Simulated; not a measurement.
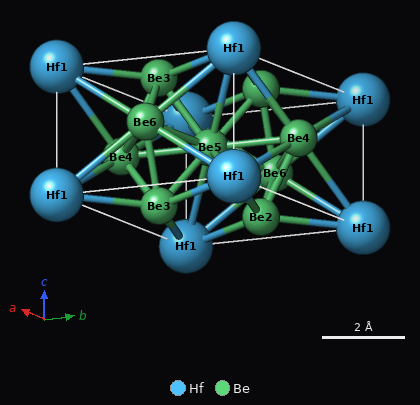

*The structure as given in the input (ball-and-stick view of the cell of the calculation, seen at an oblique angle; atoms are numbered from 1 in the order of the input). An atom can appear more than once, as a periodic image.*

HfBe5: single-point calculation

The run: single-point calculation of HfBe5 (6 atoms in the cell). Method and program: DFT PBEsol, scalar-relativistic, plane waves, PAW, no spin polarisation.

The structure derives from a Materials Project entry. Figures and captions count atoms from 1; the log counts them from 0 in places.

**Output**
```
Engine: dft, x86_64-unknown-linux-gnu
Pseudopotentials: kind: paw
Pseudopotential: Hf, paw, valence charge 26, recommended cutoff 420 eV (normal), Hf.paw
Pseudopotential: Be, paw, valence charge 2, recommended cutoff 420 eV (normal), Be.paw
Functional definition: PBEsol
  exchange = pbesol_x
  correlation = pbesol_c
Crystal: 6 atoms, lattice volume = 60.843 Å³
Basis set: ecut = 420 eV, 1217 PW (Γ), exchange–correlation on 64×64×48 points (8 copies of the dense FFT grid, shifted against one another)
Bands: 24, of which v1, the nominal top of the filled ones, is band 18 counted from 1 (17 counted from 0)
Symmetry: 24 space group operations
Space group: P6/mmm (ITA 191), of the structure as read, at distance tolerance 3.9e-5 Å
k-points: 72 of 810
Non-local potential: Hf, projectors of the file, l = 0: 3, l = 1: 2, l = 2: 2, l = 3: 3
Non-local potential: Be, projectors of the file, l = 0: 2, l = 1: 2, l = 2: 1
PAW form: soft (Blöchl's): semilocal exchange-correlation on the pseudo side does not see the compensation charge
PAW frozen core: Hf, regenerated for the run's functional, and the local potential with it (the file was generated under x = pbe(κ = 0.804, μ = 0.2195149727645171), c = pbe(β = 0.06672455060314922))
PAW frozen core: Be, regenerated for the run's functional, and the local potential with it (the file was generated under x = pbe(κ = 0.804, μ = 0.2195149727645171), c = pbe(β = 0.06672455060314922))
PAW one-centre angular grid: Hf, 590 points (default); XC on 64 Gauss nodes
PAW one-centre angular grid: Be, 110 points (default); XC on 64 Gauss nodes
Initial density: superposition of atomic densities (neutral atoms: chi_scale 0, normalization atom), corrected by the library's trained network
Initial wavefunctions: pseudopotential atomic-orbital guess
Functional: x = pbesol(κ = 0.804, μ = 0.12345679012345678), c = pbesol(β = 0.046)
SCF iter   1: F=—  HF=-16051.146267 eV  |F-HF|=—  |Δ(HF+E_count)|=         —  Δρ=2.98e-3  dr2=8.82e-3  ethr=1.77e-3  ⟨swp⟩=5.8  Hψ=7875  notcnv=0  defer=2
preconditioner: auto → Kerker (q_TF=auto, 2.500 Å⁻¹)  [metal: Δε(μ)=0.025 eV  Ē_g=11.248 eV  σ=0.050 eV  W_gap=0.27  n_scr=20 (ndim 8)  ℏωp=25.2 eV  f_vac=0.000  D(μ)=1.81/eV (n_scr^D=8)]
SCF iter   2: F=—  HF=-16051.144660 eV  |F-HF|=—  |Δ(HF+E_count)|=   1.61e-3  Δρ=1.70e-3  dr2=2.45e-3  ethr=2.45e-5  ⟨swp⟩=1.0  Hψ=2304  notcnv=0  defer=11
SCF iter   3: F=—  HF=-16051.143936 eV  |F-HF|=—  |Δ(HF+E_count)|=   7.24e-4  Δρ=3.04e-4  dr2=7.64e-5  ethr=6.80e-6  ⟨swp⟩=2.7  Hψ=2538  notcnv=0  defer=11
SCF iter   4: F=—  HF=-16051.143889 eV  |F-HF|=—  |Δ(HF+E_count)|=   4.71e-5  Δρ=2.17e-4  dr2=2.41e-5  ethr=2.12e-7  ⟨swp⟩=2.0  Hψ=2922  notcnv=0  defer=11
SCF iter   5: F=—  HF=-16051.143939 eV  |F-HF|=—  |Δ(HF+E_count)|=   5.00e-5  Δρ=4.92e-5  dr2=2.02e-6  ethr=6.70e-8  ⟨swp⟩=2.5  Hψ=2897  notcnv=0  defer=11
SCF iter   6: F=—  HF=-16051.143938 eV  |F-HF|=—  |Δ(HF+E_count)|=   6.76e-7  Δρ=1.02e-5  dr2=1.05e-7  ethr=5.62e-9  ⟨swp⟩=2.5  Hψ=2833  notcnv=0  defer=11
SCF iter   7: F=-16051.143938 eV  HF=-16051.143938 eV  |F-HF|=6.78e-9  |Δ(HF+E_count)|=   8.86e-9  Δρ=2.74e-6  dr2=7.77e-9  ethr=2.78e-10  ⟨swp⟩=7.3  Hψ=7146  notcnv=0
SCF 1 converged in 7 iterations: F = -16051.143938 eV  dr2 = 7.77e-9
  greatest PAW one-centre occupation: 0.998 electrons in one spin orbital (limit 2), on the Hf atom at site 0 (counted from 0), in its partial waves of l = 3
SCF converged after 7 iterations
Free energy (F): -16051.143938 eV
Harris-Foulkes:  -16051.143938 eV  (|F-HF|=6.78e-9)
Internal energy: -16051.141635 eV  (E = F + TS)
E sigma→0 (E₀):  -16051.142786 eV
Entropy (-TS):   -0.002303 eV (-0.384 meV/atom)
Fermi energy:    11.784999 eV
--- Per-component energies (eV) ---
  E_band       = -89.457674
  E_kinetic    = 527.535306
  E_local      = -6865.185395  (includes V_loc(G=0)·N_el)
  E_nonlocal   = -1215.908979
  E_hartree    = 3210.176274
  E_xc         = -395.884504
  E_vxc        = -370.084282  (∫ρ·V_xc dr)
  E_paw        = -7093.066745  (= ΣΔE_a)
  E_vpaw       = 1413.827974  (= ΣTr[D̂ρ^β])
  E_aug_tail   = -0.000004  (compensation charges beyond the density's cutoff)
  E_ewald      = -4220.106336
  E_core_change = 1.298748  (= ΣΔE_core)
  E_smearing   = -0.002303  (= −TS)
  E_closure    = -0.000000  (closes the sum)
  Σ components = -16051.143938   (vs F -16051.143938, Δ=0.00e0)
--- Forces (eV/Å), atoms counted from 1 ---
  atom   1  Hf     0.00000000    -0.00000000     0.00000000
  atom   2  Be     0.00000000     0.00000000     0.00000000
  atom   3  Be     0.00000000    -0.00000000     0.00000000
  atom   4  Be    -0.00000000    -0.00000000     0.00000000
  atom   5  Be    -0.00000000     0.00000000     0.00000000
  atom   6  Be    -0.00000000     0.00000000     0.00000000
  max |Σ_I F_I| component: 1.62e-17 eV/Å
--- Stress (GPa, compression-positive) ---
       -2.070258       0.000000       0.000000
        0.000000      -2.070258       0.000000
        0.000000       0.000000      -2.196503
  P = ⅓ Tr σ = -2.1123 GPa (-21.123 kbar)
--- Band table (eV; the first three rows and the last of 72) ---
  k-point 0: bands = ["-49.6729", "-18.4187", "-18.4187", "-18.2014", "0.3184", "0.3311", "0.3418", "0.3418", "0.3449", "0.3449", "0.3597", "2.3033", "8.3734", "8.3734", "8.3753", "10.3940", "10.7152", "10.9960", "10.9960", "14.6993", "14.6993", "16.3865", "17.4178", "18.3447"]
  k-point 1: bands = ["-49.6723", "-18.4166", "-18.4166", "-18.2203", "0.3187", "0.3312", "0.3433", "0.3433", "0.3443", "0.3443", "0.3575", "2.4143", "8.3991", "8.4124", "8.4124", "9.5059", "10.8693", "10.8693", "11.4498", "14.7988", "14.7988", "16.8865", "17.0944", "17.9146"]
  k-point 2: bands = ["-49.6707", "-18.4110", "-18.4110", "-18.2694", "0.3194", "0.3314", "0.3429", "0.3429", "0.3474", "0.3474", "0.3518", "2.7403", "8.3112", "8.4637", "8.5192", "8.5192", "10.5629", "10.5629", "12.4374", "15.0642", "15.0642", "16.4102", "17.0708", "17.0708"]
  k-point 71: bands = ["-49.6662", "-18.4099", "-18.4099", "-18.3939", "0.3238", "0.3248", "0.3383", "0.3383", "0.3419", "0.3562", "0.3562", "6.2277", "6.2277", "7.3286", "7.3286", "8.1499", "9.5533", "12.4149", "12.4149", "13.2185", "13.2185", "17.1563", "18.3156", "19.5867"]
--- Bader charges: 6 sites ---
  site symbol  charge [e]  shift [e]
     0     Hf      1.1400     0.0000
     1     Be     -1.1856     0.0089
     2     Be     -1.1856     0.0089
     3     Be      0.4104     0.0060
     4     Be      0.4104     0.0060
     5     Be      0.4104     0.0060
  estimated error of the sums over rays = 1.3e-3 e
```

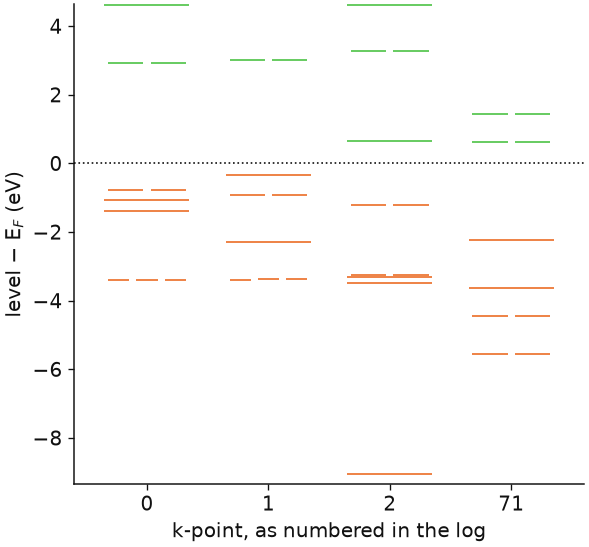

*Kohn–Sham levels near the Fermi level (dotted) at the few k-points that the log prints; levels within 0.02 eV of each other stand side by side.*

The system is metallic on the full mesh.

This output came from the following input.

**Input**
```yaml
crystal:
  lattice:
    - [4.5194023444, 0.0, 0.0]
    - [-2.2597011722, 3.9139172402, 0.0]
    - [0.0, 0.0, 3.43969043]
  atoms:
    - { symbol: Hf, position: [0.0, 0.0, 0.0] }
    - { symbol: Be, position: [0.33333333, 0.66666667, 0.0] }
    - { symbol: Be, position: [0.66666667, 0.33333333, 0.0] }
    - { symbol: Be, position: [0.5, 0.0, 0.5] }
    - { symbol: Be, position: [0.5, 0.5, 0.5] }
    - { symbol: Be, position: [0.0, 0.5, 0.5] }
basis:
  ecutwfc: 420
  fft_grid_basis: typed
kpoints:
  mp_grid: { grid: [9, 9, 10] }
hamiltonian:
  xc: pbesol
  pseudopotentials: { kind: paw }
scf:
  occupations: { method: gaussian, width: 0.05 }
output:
  forces: true
  stress: true
  eigenvalues: true
  bader: true
  write_density: true
  volumetric_format: npy
```

Run as:
```bash
dft run input.yaml --threads 2 --pin off --max-ram 4096MiB --backend cpu --events-out ev --progress --plain --runs-dir out
```

**Results in brief**

- outcome: converged
- space group (tolerance 0.01 Å): P6/mmm (191)
- electrons treated: 36
- free energy: −16051.1439 eV
- Fermi energy: 11.785 eV
- gap on the k-point mesh: none (metallic)
- pressure: −2.11 GPa
- largest force (length of the vector): under 0.001 eV/Å
- hardware: 2 threads of Intel Xeon @ 2.50GHz (Skylake/Cascade Lake), 189 GiB of memory available, shared host
- wall time: 2.4 min (CPU time 4.7 min)
- peak memory: 0.41 GiB

**Notes**

Spin–orbit coupling is left out, which matters for Hf.
